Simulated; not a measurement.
# S_i (6-fold void) in CdS (F-43m): charge-transition levels and formation energies

Aim: at which Fermi levels does S_i (6-fold void) in CdS (F-43m) change its charge? The model is a cell of 54 host atoms with 1 S put in.

Calculated with an electronic-structure code; place-levels on r2SCAN runs: charge-transition levels and formation energies with image-charge correction and potential alignment at the atomic sites; PAW set soft_1.

### Step 1. The structure

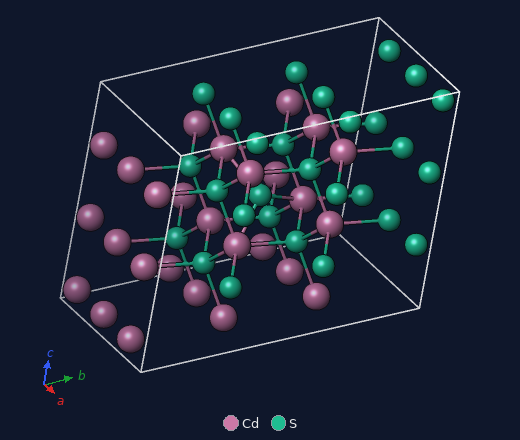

The cell as given, slightly off an axis (cadmium pink, sulfur teal). Bonds to atoms that aren't drawn are left out.

The cell holds 55 atoms: 27 Cd and 28 S. Its edges and angles: a = 12.471 Å, b = 12.471 Å, c = 12.471 Å, α = 60.0°, β = 60.0°, γ = 60.0°. It derives from CdS (space group F-43m). Nearest the centre at fractional (0.792, 0.792, 0.125): S55 at 0.00 Å, S54 at 2.44 Å, S44 at 2.44 Å, S32 at 2.44 Å, Cd37 at 2.44 Å, Cd13 at 2.44 Å, Cd51 at 2.44 Å, S50 at 3.82 Å.

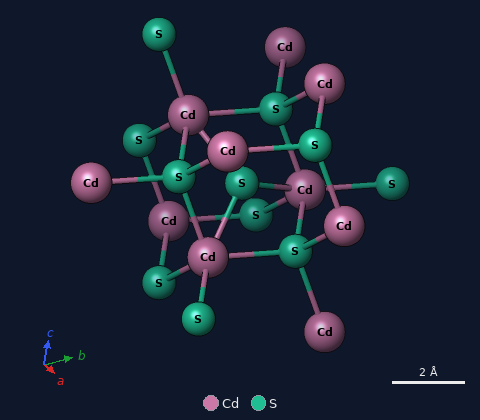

The atoms within 5 Å of the centre.

Known beforehand: the electronic dielectric constant, 6.49, and the static one, 10.34, computed on the host (DFPT, PBEsol, on the r2SCAN cell), and a cell off the functional's own equilibrium shifts the ionic part.

The cell's shortest repeat is 12.5 Å.

### Step 2. Charge states

A transition level is the Fermi level at which two charge states cost the same, so each charge needs its own total energy, at its own relaxed structure.

Each atom starts 0.05 Å or so off its site in a random direction: a symmetric start keeps its symmetry, and would miss off-centre moves and Jahn–Teller distortions. Forces are taken at one point at (¼, ¼, ¼). The cell holds 2 electrons more than the neutral one, with a uniform background that keeps it neutral on the whole.

The sampling was tested on the host first: at the k-points planned (1x1x1 shifted 0.25 0.25 0.25) its energy lies 0.033 eV an atom from the dense-mesh value, so the final energies take a denser sampling.

One of the inputs; charge, spin and start change from state to state.

The input, qm2.relax_smeared/input.yaml:

```yaml
crystal:
  lattice:
    - [0.0, 8.81802968, 8.81802968]
    - [8.81802968, 0.0, 8.81802968]
    - [8.81802968, 8.81802968, 0.0]
  atoms:
    - { symbol: Cd, position: [0.0, 0.0, 0.0] }
    - { symbol: S, position: [0.25, 0.25, 0.25] }
[... 2 atom lines left out ...]
    - { symbol: Cd, position: [0.0, 0.0, 0.66666667] }
[... 6 atom lines left out ...]
    - { symbol: S, position: [0.25, 0.58333333, 0.91666667] }
    - { symbol: Cd, position: [0.0, 0.66666667, 0.0] }
[... 1 atom line left out ...]
    - { symbol: Cd, position: [0.0, 0.66666667, 0.33333333] }
[... 5 atom lines left out ...]
    - { symbol: Cd, position: [0.33333333, 0.0, 0.33333333] }
[... 2 atom lines left out ...]
    - { symbol: S, position: [0.58333333, 0.25, 0.91666667] }
[... 1 atom line left out ...]
    - { symbol: S, position: [0.58333333, 0.58333333, 0.25] }
[... 1 atom line left out ...]
    - { symbol: S, position: [0.58333333, 0.58333333, 0.58333333] }
[... 3 atom lines left out ...]
    - { symbol: S, position: [0.58333333, 0.91666667, 0.25] }
[... 3 atom lines left out ...]
    - { symbol: S, position: [0.58333333, 0.91666667, 0.91666667] }
    - { symbol: Cd, position: [0.66666667, 0.0, 0.0] }
[... 1 atom line left out ...]
    - { symbol: Cd, position: [0.66666667, 0.0, 0.33333333] }
[... 4 atom lines left out ...]
    - { symbol: S, position: [0.91666667, 0.58333333, 0.25] }
[... 3 atom lines left out ...]
    - { symbol: S, position: [0.91666667, 0.58333333, 0.91666667] }
    - { symbol: Cd, position: [0.66666667, 0.66666667, 0.0] }
    - { symbol: S, position: [0.91666667, 0.91666667, 0.25] }
    - { symbol: Cd, position: [0.66666667, 0.66666667, 0.33333333] }
[... 2 atom lines left out ...]
    - { symbol: S, position: [0.91666667, 0.91666667, 0.91666667] }
    - { symbol: S, position: [0.791667, 0.791667, 0.125] }
  host:
    repeats: [3, 3, 3]
    atoms:
      - { symbol: Cd, position: [0.0, 0.0, 0.0] }
      - { symbol: S, position: [0.75, 0.75, 0.75] }
total_charge: -2
basis:
  ecutwfc: 500
  xc_grid: 2
hamiltonian:
  xc: r2scan
  pseudopotentials: { kind: paw, paw: { folder: soft_1 } }
kpoints:
  mp_grid: { grid: [1, 1, 1], shift: [0.25, 0.25, 0.25] }
scf:
  occupations: { method: fermi_dirac, width: 0.01 }
  max_iter: 80
output:
  forces: true
  charged_corrections:
    epsilon: 6.49
    static_epsilon: 10.34
    defect_position: [0.791667, 0.791667, 0.125]
relax:
  f_tol: 0.02
  max_steps: 80
  random_displacement: { amplitude: 0.05, seed: 1036 }
checkpoint:
  write: "../qm2.relax_smeared.run"
  compress: false
  write_wavefunctions: true
  write_every: 100000
```

Run with:

```bash
$ dft run input.yaml --threads 32 --pin off --max-ram 56524MiB --backend cuda --events-out ev --progress --plain --runs-dir out --max-vram 78GiB
```

Defect states can disperse in a cell of this size, so the energy is taken again at a 2×2×2 shifted mesh, on the relaxed structure.

The run of this state that the levels use, under r2SCAN:

The input, qm2.point/input.yaml:

```yaml
crystal:
  checkpoint: "../qm2.relax_smeared.run"
  host: checkpoint
total_charge: -2
basis:
  ecutwfc: 500
  xc_grid: 2
hamiltonian:
  xc: r2scan
  pseudopotentials: { kind: paw, paw: { folder: soft_1 } }
kpoints:
  mp_grid: { grid: [2, 2, 2], shift: [0.5, 0.5, 0.5] }
scf:
  occupations: { method: fermi_dirac, width: 0.01 }
  max_iter: 80
output:
  forces: true
  eigenvalues: true
  charged_corrections:
    epsilon: 6.49
    static_epsilon: 10.34
    defect_position: [0.791667, 0.791667, 0.125]
  eigenstates: { localisation: true }
  populations: true
  band_densities: [{ bands: [v1, v1] }, { bands: [c1, c1] }]
  write_density: true
  write_potential: true
  volumetric_format: npy
  elf: true
checkpoint:
  read: "../qm2.relax_smeared.run"
  write: "../qm2.point.run"
  compress: false
  write_wavefunctions: false
  write_every: 100000
```

Relaxations under r2SCAN at one point at (¼, ¼, ¼); times on 1 × NVIDIA GB200 with 32 threads of Arm Neoverse V2, shared host:

```tsv
charge	moment (μB)	occupations	outcome	steps	largest displacement against the far atoms (Å)	time
−2	0	fixed	not converged	-	-	4.9 s
−2	0	fermi-dirac	converged	13	1.25	16 s
−1	1	fixed	converged	14	0.94	25 s
0	0	fixed	converged	14	1.38	14 s
+1	1	fixed	converged	13	1.54	29 s
−2	2	fixed	converged	13	1.35	27 s
```

Single points under r2SCAN at a 2×2×2 shifted mesh; times on 1 × NVIDIA GB200 with 32 threads of Arm Neoverse V2, shared host:

```tsv
charge	moment (μB)	occupations	outcome	time
−2	0	fermi-dirac	converged	6.4 s
−1	1	fermi-dirac	converged	13 s
0	0	fermi-dirac	converged	5.6 s
+1	1	fermi-dirac	converged	16 s
−2	2	fermi-dirac	converged	14 s
```

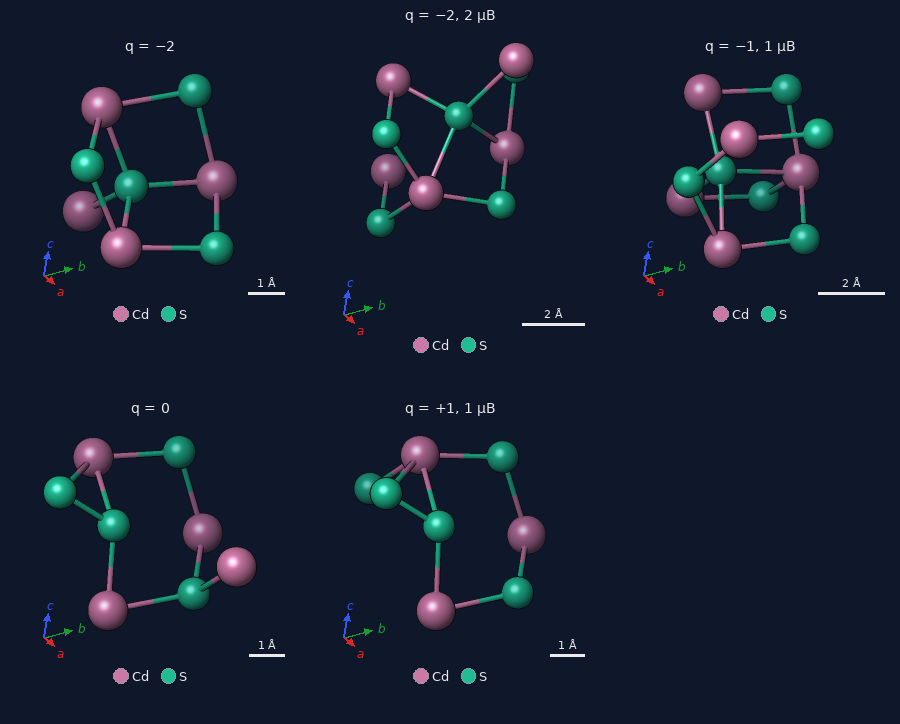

The structures near the centre after relaxation with r2SCAN, by charge.

Distances (Å) from S55 to the nearest atoms after relaxation with r2SCAN:

```tsv
charge	moment (μB)	1.	2.	3.	4.	5.	6.
−2	0	Cd 2.47	Cd 2.47	Cd 2.47	Cd 2.47	S 3.20	S 3.20
−2	2	Cd 2.43	Cd 2.60	S 2.80	Cd 2.82	Cd 2.82	S 3.05
−1	1	Cd 2.45	Cd 2.64	S 2.65	Cd 2.69	Cd 2.70	S 3.27
0	0	S 2.11	Cd 2.48	Cd 2.59	Cd 2.99	S 3.19	S 3.52
+1	1	S 2.02	Cd 2.57	Cd 2.81	Cd 2.92	S 3.26	S 3.55
```

### Step 3. Placing the levels, r2SCAN

A charged cell interacts with its images and the background, and its potential has another zero than the host's. place-levels removes the first by a point-charge model, screened by the static dielectric constant since the ions have relaxed around the charge, and the second by comparing potentials at atoms far from the defect.

The host is a run of the defect-free crystal in the same cutoffs, grids and k-points, so that basis and sampling errors cancel in part in the differences. The host is run in a cell of 2 atoms on a matching mesh. Its band edges are searched through the zone by a band path, so the gap is smaller than, or equal to, that on the mesh. Chemical potentials are energies per atom of S (S12 rings, Pnnm, not the stable S8 form), run with the same functional and cutoff.

The input, levels.point.yaml:

```yaml
host:
  run: host.point.run
states: [qm2.point.run, qm1_M1.point.run, q0.point.run, qp1_M1.point.run, qm2_M2.point.run]
geometry_from:
  qm2.point.run: qm2.relax_smeared.run
  qm1_M1.point.run: qm1_M1.relax.run
  q0.point.run: q0.relax.run
  qp1_M1.point.run: qp1_M1.relax.run
  qm2_M2.point.run: qm2_M2.relax.run
  host.point.run: host.relax.run
chemical_potentials:
  S:
    energy: -905.804739
    dataset: "<sha256 of the dataset>"
epsilon: 6.49
static_epsilon: 10.34
vertical:
  - { from: qm2.point.run, to: qm2.point_neutral.run }
  - { from: qm1_M1.point.run, to: qm1_M1.point_neutral.run }
  - { from: qp1_M1.point.run, to: qp1_M1.point_neutral.run }
  - { from: qm2_M2.point.run, to: qm2_M2.point_neutral.run }
```

Run with:

```bash
$ dft place-levels levels.point.yaml -- --threads 32 --pin off --max-ram 56524MiB --backend cuda --max-vram 78GiB
```

Log:

```text
[... repeated set-up lines and file paths are left out, and long positions are rounded to six places ...]
(+1/0) 0.302 eV above the valence edge, 1.235 eV under the conduction edge
(0/-1) 2.768 eV above the valence edge, in the conduction band; not on the lower envelope
(-1/-2) 1.712 eV above the valence edge (+1.863 eV without the band-filling correction), in the conduction band; not on the lower envelope
(0/-2) 2.240 eV above the valence edge (+2.316 eV without the band-filling correction), in the conduction band: charges between them are lowest nowhere
formation energy of charge +1: +1.446 eV with the Fermi level at the valence edge
formation energy of charge 0: +1.748 eV with the Fermi level at the valence edge
formation energy of charge -1: +4.516 eV with the Fermi level at the valence edge
formation energy of charge -2: +6.228 eV with the Fermi level at the valence edge
vertical -2 to 0: no energy, since no alignment is typed
  the change from vertical[0].from (qm2.point.run) to vertical[0].to (qm2.point_neutral.run): by its potential at epsilon 6.49 it stands at 0.738 0.738 0.071, with an rms radius of about 3.0 Å (1.7 1.7 1.7 Å across the planes of the cell's vectors); [...]
vertical -1 to 0: no energy, since no alignment is typed
  the change from vertical[1].from (qm1_M1.point.run) to vertical[1].to (qm1_M1.point_neutral.run): by its spins about the atoms it stands at 0.886 0.645 0.177, with an rms radius of about 2.6 Å (1.8 1.5 1.1 Å across the planes of the cell's vectors); [...]
vertical +1 to 0: no energy, since no alignment is typed
  the change from vertical[2].from (qp1_M1.point.run) to vertical[2].to (qp1_M1.point_neutral.run): its place and width are not told
vertical -2 to 0: no energy, since no alignment is typed
  the change from vertical[3].from (qm2_M2.point.run) to vertical[3].to (qm2_M2.point_neutral.run): by its potential at epsilon 6.49 it stands at 0.718 0.955 0.230, with an rms radius of about 4.7 Å (3.0 3.0 1.8 Å across the planes of the cell's vectors); [...]
  edges by r2scan, gap 1.537 eV; the host is sampled to repeats of 24.94 Å
  the defect's cells are sampled to repeats of 24.94 Å, like sampling
  charge +1: -248653.7684 eV with its correction of +0.308 eV, at epsilon 10.34, aligned at sites: +0.1273 eV, mean over 16 atomic sites at or beyond 6.24 Å from the defect at [0.7917, 0.7917, 0.1250], with +0.001644 for the charge's moments and without [...]
  charge 0: +0.000 eV for its dipole among its images, +0.000 omitted
  charge -1: -248638.0589 eV with its correction of +0.044 eV, at epsilon 10.34, aligned at sites: +0.1369 eV, mean over 16 atomic sites at or beyond 6.24 Å from the defect at [0.7917, 0.7917, 0.1250], with +0.006895 for the charge's moments and without [...]
  charge -2: -248629.8760 eV with its correction of +0.506 eV, at epsilon 10.34, aligned at sites: +0.1091 eV, mean over 16 atomic sites at or beyond 6.24 Å from the defect at [0.7917, 0.7917, 0.1250], with +0.000000 for the charge's moments and without [...]
  charge -2: states[4] (qm2_M2.point.run) stands 1.113 eV higher, with a moment of 2.00 μB against 0.00
  of states[3] (qp1_M1.point.run): the width of its charge, or of the change of it in a vertical transition, is not read, and a band state would take no correction: the longest wave of the two runs' potentials is 1.28 times that of the charge at a point at [...]
  of states[1] (qm1_M1.point.run): its sublattices stand up to 0.0115 Å off the host's, which by the two runs' forces adds about +0.01 eV to its energy against the host's, and moves the band edges: relax the crystal first, and build the cells on it; [...]
  of states[0] (qm2.point.run): it parts from the run that its charge is read beside by 2 carriers, of which the mean alone is read, by its potential at epsilon 6.49, taken for that of held ions (one typed too small widens it): that is narrow, but one of them [...]
  of states[4] (qm2_M2.point.run): it parts from the run at its places by a charge that spreads by about 3 Å along one vector (1.8 Å or more is wide), by its potential at epsilon 6.49, taken for that of held ions (one typed too small widens it), where the [...]
```

Elapsed: 0.51 s, on 32 threads of Arm Neoverse V2, shared host.

Levels between the charges placed, in eV above the valence top:

```tsv
	gap (eV)	(+1/0)	(0/−1)	(−1/−2)
r2SCAN	1.54	0.30	2.77	1.71
```

Corrections by state:

```tsv
charge	moment (μB)	image terms and alignment (eV)	band filling (eV)	ε used	over the lowest of its charge, as the program ranks them, band filling apart (eV)
+1	1.0	0.308	-	10.34	0.000
0	0.0	0.000	-	-	0.000
−1	1.0	0.044	-	10.34	0.000
−2	0.0	0.506	-0.151	10.34	0.000
−2	2.0	0.267	-	10.34	1.113
```

The charged structures listed were also run neutral, and place-levels reads from each pair, by the potential or the spins, how wide the charge is by which they differ; that can be the carrier of either run.

```tsv
charge	rms radius (Å)	spread where it is widest against the cell (Å)	wide from (Å)	reading
−1	2.6	1.75	1.76	narrow
−2	3.0	1.72	1.76	narrow
```

The neutral runs of these pairs need not share the spin of the lowest neutral state, and very wide values only mean spread over the cell.

From the program's caveats on the states, each cut to its opening words:

- charge +1 (1 μB): the width of its charge, or of the change of it in a vertical transition, is not read, and a band state would take no correction: the longest wave of the two [...]
- charge +1 (1 μB), −1 (1 μB), −2 (2 μB): flagged: stability check not made
- charge −1 (1 μB): its sublattices stand up to 0.0115 Å off the host's, which by the two runs' forces adds about +0.01 eV to its energy against the host's, and moves the band [...]
- charge −2: it parts from the run that its charge is read beside by 2 carriers, of which the mean alone is read, by its potential at epsilon 6.49, taken for that of held [...]
- charge −2: a band-filling correction moves a carrier to the host's band edge, which changes its energy by -0.151 eV
- charge −2 (2 μB): it parts from the run at its places by a charge that spreads by about 3 Å along one vector (1.8 Å or more is wide), by its potential at epsilon 6.49, taken for [...]
- charge −2 (2 μB): the far atoms show a dipole or second moment of the defect's charge, for which the correction takes or leaves out 0.232 eV: further moments aren't read, and [...]
- charge −2 (2 μB): its sublattices stand up to 0.0088 Å off the host's, which by the two runs' forces adds about +0.01 eV to its energy against the host's, and moves the band [...]
- charge −2 (2 μB): its moments are held at its close (magnetization.spin_locking), by a field of 0.335 eV a Bohr magneton, and its energy and levels are of the state that this [...]

Chemical potentials of the elements' reference phases, run alike. Formation energies (elemental references), with the Fermi level at the valence top and at the conduction bottom (gap 1.54 eV):

```tsv
charge	at valence top (eV)	at conduction bottom (eV)	correction included (eV)
+1	1.45	2.98	0.31
0	1.75	1.75	0.00
−1	4.52	2.98	0.04
−2	6.23	3.15	0.35
```

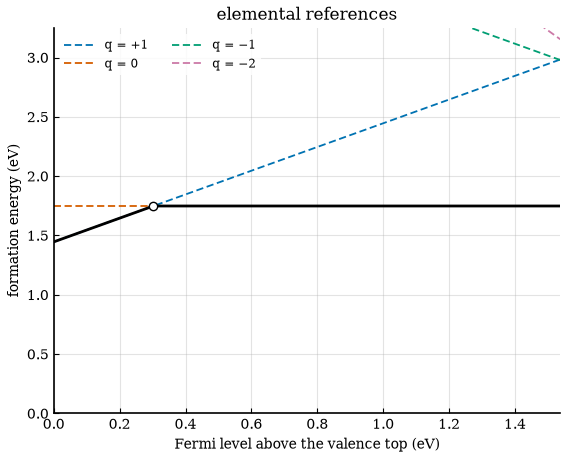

Formation energy against Fermi level; the thick line follows the lowest charge state and circles mark the transition levels.

### Step 4. Results

```yaml
gap_of_the_host: 1.54 eV (r2SCAN)
level_plus_1_over_0: 0.30 eV above the valence top
level_0_minus_1: 2.77 eV above the valence top, past the conduction bottom, not a change between lowest states
level_minus_1_minus_2: 1.71 eV above the valence top, past the conduction bottom, not a change between lowest states (1.86 eV above the valence top without the band-filling term)
lowest_of_the_charges_placed_just_above_the_valence_top_0p02_ev: +1
lowest_of_the_charges_placed_just_below_the_conduction_bottom_0p02_ev: 0
lowest_formation_energy_at_mid_gap_of_the_charges_run_elemental_references: 1.75 eV
```

What this shows: Of the charges placed (−2, −1, 0 and +1), the lowest changes at 0.30 eV (+1/0) above the valence top, in a gap of 1.54 eV. (+1/0) lies nearer to a band edge than the share of the finite-size correction in it (0.31 eV), and that correction holds for a localised charge alone. Charges above +1 were not placed, so these runs say nothing of levels that involve them. States placed: +1 at 1 μB; 0 at 0 μB; −1 at 1 μB; −2 at 0 μB and 2 μB. Other spin states or structures, where not listed, weren't placed. The program finds carriers beyond a band edge of the host and adds a band-filling term at charge −2 (-0.15 eV); steps to such a charge show no bound level, and a defect level inside a band would be read the same way. At charge −2, −1, 0 and +1 the atom put in ends up to 1.5 Å from its starting place, so the name tells the start alone and the levels can join different sites. Keep in mind: r2SCAN makes the gap too small and tends to spread out bound carriers; spin–orbit coupling, which can matter with heavy atoms, is left out; force components of up to 0.23 eV/Å remain in a run at the final settings.

[Logs are printed without paths, hosts, clocks, repeated set-up lines and the standing remarks that a program may print on its own settings, such as how far it seeks lower states.]

[Hosts, paths, dates, database ids (printed as entryN), source tags and the programs' standing remarks are cut or masked in the printed files.]

[Where a table of states has a column of steps, it counts the stored structures, which are thinned; the runs took as many ionic steps or more.]

[A defect's name tells the site on which it was built; relaxed atoms can leave that site.]

[For some hosts the program warned that the k-mesh of the response run may be too coarse for force constants and the static dielectric constant; such warnings are not shown here.]
